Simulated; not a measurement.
## Run report: Mo₄S₈O₃, geometry relaxation (part 5 of 6)

Continued. System: Mo₄S₈O₃ (slab, 15 atoms in the cell). Method: DFT PBE+D3(BJ), scalar-relativistic, plane waves, PAW, no spin polarisation; cutoff 420 eV, 3×3×1 k-mesh, Gaussian smearing of 0.05 eV. The structure derives from an entry of the Crystallography Open Database. The input holds or restrains some coordinates. It belongs to a series of runs on one base structure; here: 1 O3 a cell, upright, over a bridge S-S site.

Geometry of the input (Å; fractional positions):
```
6.3059  0.0000  0.0000
-3.1529  5.4611  0.0000
0.0000  0.0000  23.3747
S  0.6667  0.3333  0.3422
S  0.6667  0.8333  0.3422
S  0.1667  0.3333  0.3422
S  0.1667  0.8333  0.3422
Mo 0.3333  0.1667  0.4093
Mo 0.3333  0.6667  0.4093
Mo 0.8333  0.1667  0.4093
Mo 0.8333  0.6667  0.4093
S  0.6667  0.3333  0.4764
S  0.6667  0.8333  0.4764
S  0.1667  0.3333  0.4764
S  0.1667  0.8333  0.4764
O  0.9167  0.0784  0.6457
O  0.9162  -0.0218  0.5942
O  0.9167  0.0833  0.5496
```

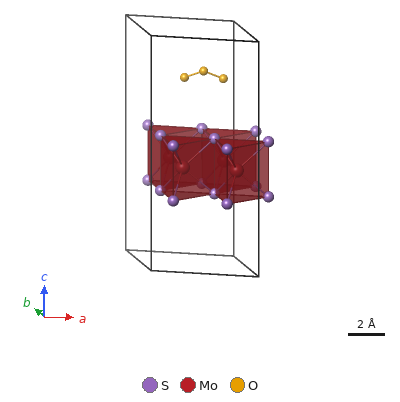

*The geometry at step 44 of the log (polyhedral view of the cell of the calculation, with the vacuum cut short, seen slightly off an axis; polyhedra are completed across the faces of the cell).*

### Trajectory as extended XYZ, continued
```
15
Lattice="6.3059 0.0000 0.0000 -3.1529 5.4611 0.0000 0.0000 0.0000 23.3747" Properties=species:S:1:pos:R:3:forces:R:3 step=34 energy=-28748.92108
S     3.1529    1.8204    8.0000    0.0005  -0.0211   0.0092
S     1.5765    4.5509    8.0000    0.0104   0.0187  -0.0097
S     0.0000    1.8204    8.0000    0.0028  -0.0068  -0.0071
S    -1.5765    4.5509    8.0000   -0.0014   0.0182  -0.0209
Mo    1.5761    0.9103    9.5689    0.0036  -0.0020   0.0023
Mo   -0.0014    3.6407    9.5666   -0.0026   0.0015  -0.0011
Mo    4.7302    0.9119    9.5705   -0.0072  -0.0031  -0.0030
Mo    3.1551    3.6394    9.5669   -0.0034   0.0022   0.0035
S     3.1518    1.8194   11.1399   -0.0003   0.0018  -0.0011
S     1.5767    4.5499   11.1204    0.0013  -0.0069   0.0138
S     0.0007    1.8236   11.1351    0.0017  -0.0026   0.0105
S    -1.5782    4.5495   11.1359    0.0035   0.0024   0.0036
O     3.8051   -0.9172   13.9832   -0.0330  -0.0174   0.0052
O     5.0294   -0.8973   14.3526    0.0681   0.1051  -0.0584
O     5.7671    0.0337   13.8593   -0.0436  -0.0900   0.0533
15
Lattice="6.3059 0.0000 0.0000 -3.1529 5.4611 0.0000 0.0000 0.0000 23.3747" Properties=species:S:1:pos:R:3:forces:R:3 step=35 energy=-28748.91879 accepted=F
S     3.1529    1.8204    8.0000   -0.0019  -0.0191   0.0049
S     1.5765    4.5509    8.0000    0.0034   0.0214  -0.0086
S     0.0000    1.8204    8.0000    0.0016   0.0015  -0.0034
S    -1.5765    4.5509    8.0000    0.0015   0.0167  -0.0200
Mo    1.5757    0.9105    9.5686    0.0052  -0.0043   0.0116
Mo   -0.0013    3.6411    9.5675   -0.0103  -0.0043  -0.0143
Mo    4.7302    0.9122    9.5702   -0.0119   0.0054  -0.0089
Mo    3.1546    3.6398    9.5663   -0.0106   0.0038   0.0237
S     3.1512    1.8200   11.1392    0.0046  -0.0011  -0.0026
S     1.5763    4.5522   11.1219   -0.0009  -0.0138   0.0365
S     0.0002    1.8236   11.1358    0.0034  -0.0068   0.0107
S    -1.5792    4.5492   11.1355    0.0141   0.0094   0.0082
O     3.7782   -0.9306   14.0872    0.1004  -0.0188  -0.0154
O     5.0222   -0.9466   14.3967   -0.0604   0.0927  -0.0266
O     5.7531   -0.0070   13.9178   -0.0380  -0.0829   0.0044
15
Lattice="6.3059 0.0000 0.0000 -3.1529 5.4611 0.0000 0.0000 0.0000 23.3747" Properties=species:S:1:pos:R:3:forces:R:3 step=36 energy=-28748.92143
S     3.1529    1.8204    8.0000   -0.0002  -0.0207   0.0109
S     1.5765    4.5509    8.0000    0.0066   0.0185  -0.0064
S     0.0000    1.8204    8.0000    0.0012  -0.0058  -0.0013
S    -1.5765    4.5509    8.0000    0.0002   0.0178  -0.0177
Mo    1.5760    0.9104    9.5689    0.0029  -0.0023   0.0045
Mo   -0.0014    3.6407    9.5671   -0.0053  -0.0007  -0.0058
Mo    4.7301    0.9118    9.5707   -0.0067   0.0017  -0.0033
Mo    3.1549    3.6396    9.5668   -0.0045   0.0006   0.0091
S     3.1515    1.8197   11.1398    0.0018   0.0002  -0.0023
S     1.5764    4.5501   11.1212    0.0027  -0.0078   0.0152
S     0.0005    1.8233   11.1359    0.0017  -0.0028   0.0069
S    -1.5785    4.5495   11.1360    0.0052   0.0027   0.0018
O     3.7736   -0.9099   13.9929    0.0232  -0.0140   0.0102
O     4.9986   -0.9167   14.3655    0.0240   0.1074  -0.0641
O     5.7552    0.0050   13.8851   -0.0530  -0.0946   0.0422
15
Lattice="6.3059 0.0000 0.0000 -3.1529 5.4611 0.0000 0.0000 0.0000 23.3747" Properties=species:S:1:pos:R:3:forces:R:3 step=37 energy=-28748.92167
S     3.1529    1.8204    8.0000    0.0002  -0.0209   0.0144
S     1.5765    4.5509    8.0000    0.0054   0.0170  -0.0029
S     0.0000    1.8204    8.0000   -0.0002  -0.0083   0.0031
S    -1.5765    4.5509    8.0000    0.0000   0.0174  -0.0147
Mo    1.5760    0.9103    9.5691    0.0014  -0.0015   0.0030
Mo   -0.0015    3.6405    9.5673   -0.0041  -0.0007  -0.0051
Mo    4.7299    0.9115    9.5709   -0.0035   0.0027  -0.0015
Mo    3.1549    3.6396    9.5671   -0.0028  -0.0008   0.0066
S     3.1515    1.8198   11.1398    0.0019  -0.0005  -0.0021
S     1.5763    4.5495   11.1217    0.0032  -0.0049   0.0079
S     0.0005    1.8230   11.1364    0.0009  -0.0015   0.0024
S    -1.5783    4.5495   11.1363    0.0032   0.0008  -0.0005
O     3.7517   -0.9007   13.9837    0.0458  -0.0049   0.0159
O     4.9742   -0.9174   14.3665    0.0189   0.1040  -0.0710
O     5.7445   -0.0067   13.8869   -0.0691  -0.0975   0.0443
15
Lattice="6.3059 0.0000 0.0000 -3.1529 5.4611 0.0000 0.0000 0.0000 23.3747" Properties=species:S:1:pos:R:3:forces:R:3 step=38 energy=-28748.92209
S     3.1529    1.8204    8.0000    0.0009  -0.0213   0.0203
S     1.5765    4.5509    8.0000    0.0047   0.0137   0.0027
S     0.0000    1.8204    8.0000   -0.0018  -0.0142   0.0091
S    -1.5765    4.5509    8.0000   -0.0015   0.0161  -0.0106
Mo    1.5762    0.9101    9.5695   -0.0018   0.0007  -0.0013
Mo   -0.0017    3.6401    9.5673   -0.0010   0.0005  -0.0007
Mo    4.7297    0.9110    9.5713    0.0032   0.0027   0.0015
Mo    3.1548    3.6396    9.5676    0.0025  -0.0022  -0.0007
S     3.1517    1.8196   11.1400    0.0014  -0.0016  -0.0004
S     1.5762    4.5480   11.1225   -0.0004   0.0066  -0.0102
S     0.0006    1.8224   11.1371   -0.0013   0.0005  -0.0051
S    -1.5777    4.5494   11.1366   -0.0010  -0.0033  -0.0047
O     3.7132   -0.8692   13.9649    0.0723   0.0054   0.0146
O     4.9340   -0.9114   14.3538    0.0139   0.0942  -0.0551
O     5.7275   -0.0203   13.8750   -0.0877  -0.0971   0.0404
15
Lattice="6.3059 0.0000 0.0000 -3.1529 5.4611 0.0000 0.0000 0.0000 23.3747" Properties=species:S:1:pos:R:3:forces:R:3 step=40 energy=-28748.92315
S     3.1529    1.8204    8.0000    0.0008  -0.0233   0.0218
S     1.5765    4.5509    8.0000    0.0038   0.0116   0.0046
S     0.0000    1.8204    8.0000   -0.0023  -0.0199   0.0111
S    -1.5765    4.5509    8.0000   -0.0040   0.0154  -0.0107
Mo    1.5764    0.9099    9.5696   -0.0029   0.0022  -0.0041
Mo   -0.0020    3.6397    9.5671    0.0029   0.0013   0.0027
Mo    4.7296    0.9106    9.5714    0.0073  -0.0015   0.0063
Mo    3.1548    3.6393    9.5677    0.0039   0.0006  -0.0067
S     3.1520    1.8194   11.1400   -0.0009  -0.0006   0.0024
S     1.5762    4.5469   11.1228   -0.0011   0.0062  -0.0149
S     0.0006    1.8219   11.1376   -0.0008   0.0033  -0.0091
S    -1.5773    4.5489   11.1365   -0.0039  -0.0051  -0.0041
O     3.6486   -0.7991   13.9583    0.0405   0.0216   0.0030
O     4.8625   -0.8911   14.3601   -0.0053   0.0020  -0.0120
O     5.7038   -0.0592   13.8644   -0.0375  -0.0145   0.0102
15
Lattice="6.3059 0.0000 0.0000 -3.1529 5.4611 0.0000 0.0000 0.0000 23.3747" Properties=species:S:1:pos:R:3:forces:R:3 step=41 energy=-28748.92397
S     3.1529    1.8204    8.0000    0.0016  -0.0239   0.0198
S     1.5765    4.5509    8.0000    0.0056   0.0137  -0.0031
S     0.0000    1.8204    8.0000   -0.0012  -0.0177   0.0052
S    -1.5765    4.5509    8.0000   -0.0033   0.0206  -0.0131
Mo    1.5761    0.9105    9.5696    0.0058  -0.0077   0.0037
Mo   -0.0017    3.6399    9.5667   -0.0078   0.0022   0.0117
Mo    4.7299    0.9106    9.5713   -0.0081   0.0033   0.0010
Mo    3.1548    3.6394    9.5673    0.0089  -0.0072   0.0023
S     3.1528    1.8194   11.1406   -0.0101   0.0033  -0.0123
S     1.5765    4.5472   11.1223   -0.0014   0.0021  -0.0095
S    -0.0004    1.8219   11.1372    0.0128   0.0076  -0.0022
S    -1.5778    4.5488   11.1360    0.0025  -0.0013  -0.0048
O     3.6597   -0.7050   13.9317   -0.0110  -0.0002   0.0068
O     4.8586   -0.8623   14.3562   -0.0270  -0.0080   0.0061
O     5.7488   -0.0737   13.8800    0.0327   0.0134  -0.0114
15
Lattice="6.3059 0.0000 0.0000 -3.1529 5.4611 0.0000 0.0000 0.0000 23.3747" Properties=species:S:1:pos:R:3:forces:R:3 step=42 energy=-28748.92443
S     3.1529    1.8204    8.0000    0.0016  -0.0249   0.0183
S     1.5765    4.5509    8.0000    0.0049   0.0146  -0.0012
S     0.0000    1.8204    8.0000   -0.0015  -0.0197   0.0065
S    -1.5765    4.5509    8.0000   -0.0040   0.0184  -0.0165
Mo    1.5762    0.9101    9.5695    0.0033  -0.0011   0.0016
Mo   -0.0019    3.6399    9.5666   -0.0030   0.0015   0.0092
Mo    4.7298    0.9107    9.5714   -0.0034  -0.0002   0.0001
Mo    3.1549    3.6392    9.5672    0.0042  -0.0036   0.0010
S     3.1524    1.8194   11.1402   -0.0050   0.0019  -0.0071
S     1.5764    4.5469   11.1222   -0.0038   0.0085  -0.0078
S     0.0002    1.8219   11.1373    0.0062   0.0039  -0.0018
S    -1.5776    4.5484   11.1358    0.0032  -0.0018  -0.0027
O     3.6220   -0.6518   13.9349    0.1011   0.0007   0.0141
O     4.8186   -0.8520   14.3542   -0.0354   0.0476  -0.0242
O     5.7374   -0.0945   13.8757   -0.0682  -0.0458   0.0105
15
Lattice="6.3059 0.0000 0.0000 -3.1529 5.4611 0.0000 0.0000 0.0000 23.3747" Properties=species:S:1:pos:R:3:forces:R:3 step=43 energy=-28748.92434 accepted=F
S     3.1529    1.8204    8.0000    0.0024  -0.0249   0.0154
S     1.5765    4.5509    8.0000    0.0068   0.0179  -0.0083
S     0.0000    1.8204    8.0000   -0.0001  -0.0166   0.0010
S    -1.5765    4.5509    8.0000   -0.0025   0.0230  -0.0201
Mo    1.5760    0.9106    9.5693    0.0099  -0.0081   0.0081
Mo   -0.0016    3.6401    9.5663   -0.0113   0.0022   0.0141
Mo    4.7301    0.9109    9.5713   -0.0169   0.0027  -0.0037
Mo    3.1550    3.6394    9.5667    0.0060  -0.0096   0.0089
S     3.1528    1.8195   11.1406   -0.0104   0.0056  -0.0190
S     1.5766    4.5475   11.1214   -0.0013   0.0007   0.0021
S    -0.0004    1.8222   11.1367    0.0153   0.0062   0.0068
S    -1.5781    4.5484   11.1355    0.0073   0.0010  -0.0033
O     3.6437   -0.5691   13.9037    0.1963  -0.0440   0.0772
O     4.8233   -0.8192   14.3541   -0.0999   0.1345  -0.1196
O     5.7841   -0.1060   13.8880   -0.1018  -0.0905   0.0403
15
Lattice="6.3059 0.0000 0.0000 -3.1529 5.4611 0.0000 0.0000 0.0000 23.3747" Properties=species:S:1:pos:R:3:forces:R:3 step=44 energy=-28748.92303 accepted=F
S     3.1529    1.8204    8.0000    0.0013  -0.0221   0.0056
S     1.5765    4.5509    8.0000    0.0049   0.0240  -0.0102
S     0.0000    1.8204    8.0000    0.0031  -0.0114  -0.0014
S    -1.5765    4.5509    8.0000    0.0003   0.0197  -0.0268
Mo    1.5764    0.9100    9.5689    0.0005   0.0010  -0.0016
Mo   -0.0017    3.6406    9.5667   -0.0018  -0.0011  -0.0161
Mo    4.7300    0.9120    9.5709   -0.0048  -0.0041   0.0017
Mo    3.1552    3.6397    9.5664   -0.0059   0.0021  -0.0016
S     3.1512    1.8206   11.1387    0.0059   0.0013   0.0095
S     1.5763    4.5496   11.1193    0.0122  -0.0307   0.0340
S     0.0019    1.8234   11.1362   -0.0054  -0.0023   0.0127
S    -1.5775    4.5483   11.1353   -0.0027   0.0004   0.0051
O     3.6239   -0.6345   13.9168   -0.0675  -0.0199   0.0674
O     4.8043   -0.8184   14.3813   -0.0288   0.0270  -0.1311
O     5.7368   -0.1052   13.8676    0.0886   0.0161   0.0529
15
Lattice="6.3059 0.0000 0.0000 -3.1529 5.4611 0.0000 0.0000 0.0000 23.3747" Properties=species:S:1:pos:R:3:forces:R:3 step=45 energy=-28748.92493
S     3.1529    1.8204    8.0000    0.0018  -0.0242   0.0144
S     1.5765    4.5509    8.0000    0.0047   0.0177  -0.0032
S     0.0000    1.8204    8.0000   -0.0004  -0.0176   0.0050
S    -1.5765    4.5509    8.0000   -0.0027   0.0185  -0.0202
Mo    1.5763    0.9100    9.5693    0.0017   0.0007   0.0002
Mo   -0.0019    3.6401    9.5666   -0.0020   0.0000   0.0003
Mo    4.7298    0.9111    9.5713   -0.0027  -0.0006  -0.0005
Mo    3.1550    3.6394    9.5670    0.0002  -0.0016   0.0000
S     3.1519    1.8198   11.1397   -0.0003   0.0012  -0.0014
S     1.5764    4.5477   11.1214    0.0009  -0.0014   0.0049
S     0.0009    1.8224   11.1370    0.0010   0.0009   0.0026
S    -1.5776    4.5483   11.1357    0.0015  -0.0009   0.0001
O     3.6188   -0.6308   13.9285   -0.0031   0.0013   0.0078
O     4.8076   -0.8383   14.3602   -0.0102   0.0097  -0.0142
O     5.7371   -0.1023   13.8727    0.0096  -0.0037   0.0047
15
Lattice="6.3059 0.0000 0.0000 -3.1529 5.4611 0.0000 0.0000 0.0000 23.3747" Properties=species:S:1:pos:R:3:forces:R:3 step=46 energy=-28748.92540
S     3.1529    1.8204    8.0000    0.0023  -0.0234   0.0101
S     1.5765    4.5509    8.0000    0.0048   0.0220  -0.0066
S     0.0000    1.8204    8.0000    0.0008  -0.0151   0.0027
S    -1.5765    4.5509    8.0000   -0.0009   0.0201  -0.0248
Mo    1.5764    0.9101    9.5691    0.0022   0.0005   0.0013
Mo   -0.0018    3.6404    9.5666   -0.0043  -0.0005  -0.0055
Mo    4.7299    0.9115    9.5713   -0.0059   0.0007  -0.0030
Mo    3.1551    3.6395    9.5666   -0.0030  -0.0018   0.0031
S     3.1516    1.8203   11.1393    0.0028   0.0014  -0.0009
S     1.5764    4.5484   11.1205    0.0044  -0.0084   0.0176
S     0.0013    1.8229   11.1367   -0.0014  -0.0022   0.0086
S    -1.5776    4.5482   11.1354    0.0026   0.0010   0.0019
O     3.6139   -0.5444   13.9068    0.0728  -0.0300   0.0542
O     4.7873   -0.8013   14.3604   -0.0320   0.0963  -0.1071
O     5.7571   -0.1158   13.8724   -0.0454  -0.0604   0.0484
15
Lattice="6.3059 0.0000 0.0000 -3.1529 5.4611 0.0000 0.0000 0.0000 23.3747" Properties=species:S:1:pos:R:3:forces:R:3 step=47 energy=-28748.92303 accepted=F
S     3.1529    1.8204    8.0000    0.0031  -0.0206  -0.0027
S     1.5765    4.5509    8.0000    0.0038   0.0330  -0.0127
S     0.0000    1.8204    8.0000    0.0046  -0.0084  -0.0007
S    -1.5765    4.5509    8.0000    0.0042   0.0211  -0.0363
Mo    1.5767    0.9099    9.5685   -0.0036   0.0052  -0.0029
Mo   -0.0018    3.6411    9.5668   -0.0031  -0.0034  -0.0356
Mo    4.7300    0.9128    9.5711   -0.0036   0.0007  -0.0047
Mo    3.1555    3.6400    9.5657   -0.0166   0.0053   0.0037
S     3.1501    1.8219   11.1376    0.0190  -0.0005   0.0150
S     1.5761    4.5509   11.1178    0.0158  -0.0373   0.0586
S     0.0036    1.8246   11.1359   -0.0194  -0.0160   0.0245
S    -1.5773    4.5478   11.1348   -0.0004   0.0043   0.0098
O     3.5968   -0.4187   13.8735    0.0067  -0.0711   0.1325
O     4.7330   -0.7393   14.3756    0.1215   0.2461  -0.3450
O     5.7643   -0.1570   13.8632   -0.1323  -0.1586   0.1964
15
Lattice="6.3059 0.0000 0.0000 -3.1529 5.4611 0.0000 0.0000 0.0000 23.3747" Properties=species:S:1:pos:R:3:forces:R:3 step=48 energy=-28748.92582
S     3.1529    1.8204    8.0000    0.0011  -0.0246   0.0162
S     1.5765    4.5509    8.0000    0.0042   0.0189  -0.0012
S     0.0000    1.8204    8.0000   -0.0010  -0.0203   0.0074
S    -1.5765    4.5509    8.0000   -0.0043   0.0188  -0.0200
Mo    1.5763    0.9099    9.5695    0.0023   0.0029  -0.0044
Mo   -0.0021    3.6400    9.5665    0.0008   0.0007   0.0009
Mo    4.7297    0.9111    9.5715    0.0003   0.0017   0.0010
Mo    3.1550    3.6393    9.5671    0.0005   0.0016  -0.0019
S     3.1518    1.8202   11.1395    0.0018  -0.0006   0.0000
S     1.5760    4.5474   11.1217    0.0032   0.0004  -0.0006
S     0.0012    1.8226   11.1373   -0.0029  -0.0013  -0.0019
S    -1.5771    4.5479   11.1356   -0.0018   0.0008   0.0006
O     3.6091   -0.5146   13.9094    0.0254  -0.0030   0.0101
O     4.7833   -0.7760   14.3531    0.0046   0.0355  -0.0259
O     5.7544   -0.0993   13.8574   -0.0341  -0.0314   0.0197
15
Lattice="6.3059 0.0000 0.0000 -3.1529 5.4611 0.0000 0.0000 0.0000 23.3747" Properties=species:S:1:pos:R:3:forces:R:3 step=49 energy=-28748.92588
S     3.1529    1.8204    8.0000    0.0015  -0.0233   0.0103
S     1.5765    4.5509    8.0000    0.0036   0.0239  -0.0032
S     0.0000    1.8204    8.0000    0.0005  -0.0178   0.0066
S    -1.5765    4.5509    8.0000   -0.0024   0.0191  -0.0252
Mo    1.5766    0.9098    9.5693   -0.0013   0.0057  -0.0077
Mo   -0.0021    3.6403    9.5666    0.0028  -0.0013  -0.0138
Mo    4.7296    0.9116    9.5715    0.0034   0.0016   0.0011
Mo    3.1551    3.6395    9.5667   -0.0062   0.0064  -0.0031
S     3.1510    1.8210   11.1386    0.0099  -0.0019   0.0091
S     1.5759    4.5485   11.1206    0.0085  -0.0132   0.0170
S     0.0024    1.8234   11.1370   -0.0126  -0.0080   0.0050
S    -1.5769    4.5477   11.1354   -0.0039   0.0022   0.0048
O     3.5974   -0.4436   13.8950   -0.0823  -0.0008   0.0128
O     4.7513   -0.7404   14.3612    0.1045   0.0580  -0.0801
O     5.7554   -0.1220   13.8502   -0.0262  -0.0503   0.0661
15
Lattice="6.3059 0.0000 0.0000 -3.1529 5.4611 0.0000 0.0000 0.0000 23.3747" Properties=species:S:1:pos:R:3:forces:R:3 step=50 energy=-28748.92622
S     3.1529    1.8204    8.0000    0.0013  -0.0238   0.0149
S     1.5765    4.5509    8.0000    0.0034   0.0206   0.0000
S     0.0000    1.8204    8.0000   -0.0011  -0.0208   0.0092
S    -1.5765    4.5509    8.0000   -0.0043   0.0190  -0.0209
Mo    1.5765    0.9099    9.5695    0.0001   0.0041  -0.0077
Mo   -0.0021    3.6401    9.5665    0.0029   0.0001  -0.0044
Mo    4.7295    0.9112    9.5716    0.0044   0.0031   0.0024
Mo    3.1550    3.6394    9.5671   -0.0014   0.0054  -0.0038
S     3.1515    1.8208   11.1391    0.0053  -0.0018   0.0044
S     1.5759    4.5476   11.1217    0.0049  -0.0026   0.0011
S     0.0018    1.8229   11.1374   -0.0081  -0.0044  -0.0021
S    -1.5768    4.5477   11.1356   -0.0038   0.0016   0.0022
O     3.5951   -0.4316   13.8977   -0.0217   0.0045  -0.0022
O     4.7530   -0.7332   14.3535    0.0845   0.0464  -0.0378
O     5.7562   -0.1093   13.8474   -0.0664  -0.0513   0.0448
15
Lattice="6.3059 0.0000 0.0000 -3.1529 5.4611 0.0000 0.0000 0.0000 23.3747" Properties=species:S:1:pos:R:3:forces:R:3 step=51 energy=-28748.92669
S     3.1529    1.8204    8.0000    0.0025  -0.0225   0.0129
S     1.5765    4.5509    8.0000    0.0019   0.0209  -0.0006
S     0.0000    1.8204    8.0000   -0.0011  -0.0190   0.0090
S    -1.5765    4.5509    8.0000   -0.0019   0.0205  -0.0208
Mo    1.5765    0.9101    9.5694   -0.0010   0.0003  -0.0010
Mo   -0.0021    3.6400    9.5667   -0.0010   0.0008  -0.0026
Mo    4.7296    0.9112    9.5716   -0.0002  -0.0020  -0.0024
Mo    3.1550    3.6396    9.5669    0.0001  -0.0008  -0.0025
S     3.1520    1.8208   11.1390   -0.0006   0.0010   0.0009
S     1.5765    4.5473   11.1217   -0.0016  -0.0012   0.0017
S     0.0010    1.8223   11.1375    0.0018   0.0011   0.0010
S    -1.5772    4.5479   11.1356    0.0040   0.0013   0.0002
O     3.5916   -0.3987   13.8906   -0.0049   0.0043  -0.0009
O     4.7390   -0.7327   14.3539    0.0053   0.0009   0.0009
O     5.7606   -0.1377   13.8576   -0.0027  -0.0054   0.0041
15
Lattice="6.3059 0.0000 0.0000 -3.1529 5.4611 0.0000 0.0000 0.0000 23.3747" Properties=species:S:1:pos:R:3:forces:R:3 step=52 energy=-28748.92669
S     3.1529    1.8204    8.0000    0.0025  -0.0225   0.0129
S     1.5765    4.5509    8.0000    0.0019   0.0210  -0.0006
S     0.0000    1.8204    8.0000   -0.0011  -0.0191   0.0091
S    -1.5765    4.5509    8.0000   -0.0019   0.0206  -0.0209
Mo    1.5765    0.9101    9.5694   -0.0010   0.0003  -0.0010
Mo   -0.0021    3.6400    9.5667   -0.0010   0.0008  -0.0026
Mo    4.7296    0.9112    9.5716   -0.0002  -0.0020  -0.0023
Mo    3.1550    3.6396    9.5669    0.0001  -0.0008  -0.0025
S     3.1520    1.8208   11.1390   -0.0006   0.0010   0.0008
S     1.5765    4.5473   11.1217   -0.0016  -0.0012   0.0017
S     0.0010    1.8223   11.1375    0.0018   0.0011   0.0010
S    -1.5772    4.5479   11.1356    0.0040   0.0013   0.0002
O     3.5916   -0.3987   13.8906   -0.0051   0.0043  -0.0011
O     4.7390   -0.7327   14.3539    0.0046   0.0006   0.0011
O     5.7606   -0.1377   13.8576   -0.0027  -0.0053   0.0043
```

Timing: the PBE+D3(BJ) relaxation behind this (15 atoms in its input) needed 11 min (wall time) on 4 threads of Intel Xeon Platinum 8488C (Sapphire Rapids), with a peak memory of 1.7 GiB. Launch command: `dft run input.yaml --threads 4 --pin off --max-ram 10240MiB --backend cpu --events-out ev --progress --plain --runs-dir out`. The host was shared, and the program was a development build.
